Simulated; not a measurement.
## Single-point calculation, with input and output: InP

The run: single-point calculation of InP (4 atoms in the cell). Method and program: DFT PBE, scalar-relativistic, plane waves, PAW, no spin polarisation.

The structure was made by swapping elements on the sites of another compound; it need not be a known phase. It belongs to a series of runs on one base structure; here: band edges sought over the zone.

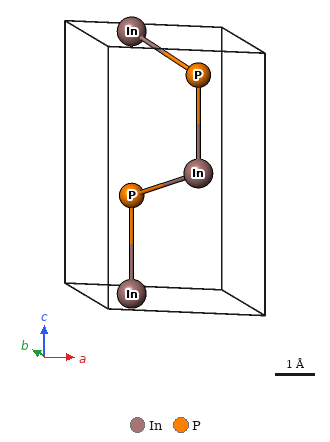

Figure 1. The input geometry (ball-and-stick view of the cell of the calculation, seen slightly off an axis). Near neighbours in the crystal (not all of them lie inside the picture): In has 4 P at 2.58 to 2.59 Å; P has 4 In at 2.58 to 2.59 Å.

**The input**
```yaml
crystal:
  lattice:
    - [4.2067603459, 0.0, 0.0]
    - [-2.103380173, 3.6431613272, 0.0]
    - [0.0, 0.0, 6.9046154832]
  atoms:
    - { symbol: In, position: [0.6666666667, 0.3333333333, 0.5003955938] }
    - { symbol: In, position: [0.3333333333, 0.6666666667, 0.0003955938] }
    - { symbol: P, position: [0.6666666667, 0.3333333333, 0.8751044062] }
    - { symbol: P, position: [0.3333333333, 0.6666666667, 0.3751044062] }
basis:
  ecutwfc: 420
kpoints:
  mp_grid: { grid: [12, 12, 6] }
  band_path: { path: [VBM, CBM], npoints: 2 }
hamiltonian:
  xc: pbe
scf:
  occupations: { method: gaussian, width: 0.02 }
output:
  forces: true
  stress: true
  eigenvalues: true
checkpoint:
  read: start.run
  write: ck
  compress: false
  write_wavefunctions: false
  write_every: 100000
```

Run on 1 thread of AMD EPYC (Zen 3), 64 GiB of memory available, shared host.

Run as:
```bash
dft run input.yaml --threads 1 --pin off --max-ram 2560MiB --backend cpu --events-out ev --progress --plain --runs-dir out
```

**The program's output**
```
Engine: dft, x86_64-unknown-linux-gnu
Pseudopotentials: kind: paw
Pseudopotential: In, paw, valence charge 13, recommended cutoff 420 eV (normal), In.paw
Pseudopotential: P, paw, valence charge 5, recommended cutoff 420 eV (normal), P.paw
Functional definition: PBE
  parameter kappa = 0.804
  parameter beta = 0.06672455060314922
  exchange = pbe_x(kappa = kappa, mu = beta*pi^2/3)
  correlation = pbe_c(beta = beta)
Crystal: 4 atoms, lattice volume = 105.819 Å³
Basis set: ecut = 420 eV, 2057 PW (Γ), exchange–correlation on 60×60×96 points (8 copies of the dense FFT grid, shifted against one another)
Bands: 22, of which v1, the nominal top of the filled ones, is band 18 counted from 1 (17 counted from 0)
Symmetry: 12 space group operations
Space group: P63mc (ITA 186), of the structure as read, at distance tolerance 4.7e-5 Å
k-points: 76 of 864 (time reversal used)
Non-local potential: In, projectors of the file, l = 0: 2, l = 1: 2, l = 2: 2, l = 3: 2
Non-local potential: P, projectors of the file, l = 0: 2, l = 1: 2, l = 2: 2
PAW form: soft (Blöchl's): semilocal exchange-correlation on the pseudo side does not see the compensation charge
PAW one-centre angular grid: In, 590 points (default); XC on 64 Gauss nodes
PAW one-centre angular grid: P, 110 points (default); XC on 64 Gauss nodes
Initial density: read from a saved state, or passed on in memory by an earlier SCF of this step, an earlier step, the calling program or the single point that the run made first
Stability of the state it starts from, as read at its close in the unpolarized treatment: not read negative (Ritz values of 1 − χ₀K, real part plus size of imaginary part, from 0.88 to 0.99, by its mixing steps under the symmetry group of the SCF that read it)
Initial wavefunctions: pseudopotential atomic-orbital guess
Functional: x = pbe(κ = 0.804, μ = 0.2195149727645171), c = pbe(β = 0.06672455060314922)
iter 1 solved again at ethr=8.38e-7 eV; its pass at ethr=3.10e-3 eV (dr2=3.02e-4 eV) is discarded
SCF iter   1: F=—  HF=-12707.995312 eV  |F-HF|=—  |Δ(HF+E_count)|=         —  Δρ=3.16e-6  dr2=5.00e-9  ethr=8.38e-7  ⟨swp⟩=3.2  Hψ=13453  notcnv=0
eigensolver tolerance schedule: the retry pair's looser diagonalisation over-reported the residual by 60351.51 of it (diagonalisation noise at an unbounded share of the residual, at the tolerance the schedule requests for it); recorded, not acted on — ethr = c·dr2/N_el stays at c = 1.0e-1
preconditioner: auto → Resta (q_TF=auto, 2.280 Å⁻¹)  ε∞=3.7  [insulator: Δε(μ)=0.501 eV  Ē_g=13.119 eV  σ=0.020 eV  W_gap=1.00  n_scr=22 (ndim 8)  ℏωp=21.7 eV  f_vac=0.034  D(μ)=0.00/eV (n_scr^D=0)  ε∞_Penn≈3.7]
SCF iter   2: F=—  HF=-12707.995311 eV  |F-HF|=—  |Δ(HF+E_count)|=   9.48e-7  Δρ=2.45e-6  dr2=3.62e-9  ethr=1.39e-11  ⟨swp⟩=8.5  Hψ=9339  notcnv=0
SCF iter   3: F=-12707.995311 eV  HF=-12707.995311 eV  |F-HF|=1.30e-9  |Δ(HF+E_count)|=   1.46e-9  Δρ=1.41e-6  dr2=1.12e-9  ethr=1.01e-11  ⟨swp⟩=2.0  Hψ=5026  notcnv=0
SCF 1 converged in 3 iterations: F = -12707.995311 eV  dr2 = 1.12e-9
  greatest PAW one-centre occupation: 0.981 electrons in one spin orbital (limit 2), on the In atom at site 1 (counted from 0), in its partial waves of l = 2
NSCF: frozen V_eff on 28 k-points
NSCF: frozen V_eff on 28 k-points
NSCF: frozen V_eff on 17 k-points
NSCF: frozen V_eff on 3 k-points
NSCF: frozen V_eff on 3 k-points
NSCF: frozen V_eff on 3 k-points
NSCF: frozen V_eff on 3 k-points
NSCF: frozen V_eff on 3 k-points
NSCF: frozen V_eff on 3 k-points
NSCF: frozen V_eff on 3 k-points
SCF converged after 3 iterations
Free energy (F): -12707.995311 eV
Harris-Foulkes:  -12707.995311 eV  (|F-HF|=1.30e-9)
Internal energy: -12707.995311 eV  (E = F + TS)
E sigma→0 (E₀):  -12707.995311 eV
Fermi energy:    6.671828 eV
--- Per-component energies (eV) ---
  E_band       = -122.361388
  E_kinetic    = 624.472164
  E_local      = -2861.389935  (includes V_loc(G=0)·N_el)
  E_nonlocal   = 802.628984
  E_hartree    = 1127.345624
  E_xc         = -551.991441
  E_vxc        = -318.121022  (∫ρ·V_xc dr)
  E_paw        = -9450.354901  (= ΣΔE_a)
  E_vpaw       = -624.641030  (= ΣTr[D̂ρ^β])
  E_aug_tail   = 0.000057  (compensation charges beyond the density's cutoff)
  E_ewald      = -2398.705862
  E_smearing   = -0.000000  (= −TS)
  E_closure    = -0.000000  (closes the sum)
  Σ components = -12707.995311   (vs F -12707.995311, Δ=0.00e0)
--- Forces (eV/Å), atoms counted from 1 ---
  atom   1  In     0.00000000     0.00000000    -0.00064241
  atom   2  In    -0.00000000     0.00000000    -0.00064241
  atom   3  P      0.00000000     0.00000000     0.00064272
  atom   4  P      0.00000000     0.00000000     0.00064272
  max |Σ_I F_I| component: 6.13e-7 eV/Å
--- Stress (GPa, compression-positive) ---
       -0.004700       0.000000      -0.000000
        0.000000      -0.004700       0.000000
       -0.000000       0.000000      -0.019013
  P = ⅓ Tr σ = -0.0095 GPa (-0.095 kbar)
--- Band table (eV; the first three rows and the last of 76) ---
  k-point 0: bands = ["-7.8152", "-7.7161", "-7.7111", "-7.7111", "-7.6920", "-7.6920", "-7.6019", "-7.6019", "-7.5732", "-7.5732", "-4.8151", "-3.2444", "0.9034", "5.4603", "5.4603", "6.3232", "6.4211", "6.4211", "6.9220", "7.5634", "10.3781", "10.3781"]
  k-point 1: bands = ["-7.8087", "-7.7229", "-7.7101", "-7.7101", "-7.6936", "-7.6936", "-7.5997", "-7.5997", "-7.5748", "-7.5748", "-4.7418", "-3.4097", "1.2025", "5.3919", "5.5144", "5.5144", "6.3429", "6.3429", "7.6339", "7.6970", "10.4472", "10.4472"]
  k-point 2: bands = ["-7.7907", "-7.7412", "-7.7073", "-7.7073", "-7.6977", "-7.6977", "-7.5938", "-7.5938", "-7.5795", "-7.5795", "-4.5277", "-3.7862", "1.9734", "4.1873", "5.6680", "5.6680", "6.1423", "6.1423", "7.8352", "8.2165", "10.6474", "10.6474"]
  k-point 75: bands = ["-7.8360", "-7.8360", "-7.6645", "-7.6645", "-7.6589", "-7.6589", "-7.5918", "-7.5918", "-7.5885", "-7.5885", "-2.7628", "-2.7628", "0.9348", "0.9348", "3.3827", "3.3827", "5.0573", "5.0573", "8.8979", "8.8979", "11.0978", "11.0978"]
```

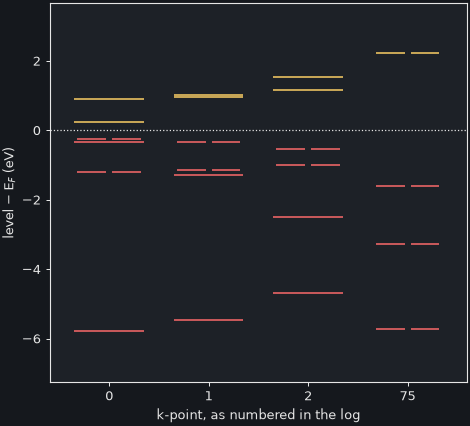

Figure 2. Kohn–Sham levels near the Fermi level (dotted) at the few k-points that the log prints; levels within 0.02 eV of each other stand side by side. Among these points the highest filled and lowest empty levels are 0.50 eV apart, which is the gap on the mesh.

**Summary**

- outcome: converged
- space group (tolerance 0.01 Å): P6₃mc (186)
- electrons treated: 36
- free energy: −12707.9953 eV
- Fermi energy: 6.672 eV
- gap on the k-point mesh: 0.50 eV
- gap on the band path: 0.50 eV
- pressure: −0.01 GPa
- largest force (length of the vector): 0.001 eV/Å
- wall time: 25 s
- peak memory: 0.47 GiB
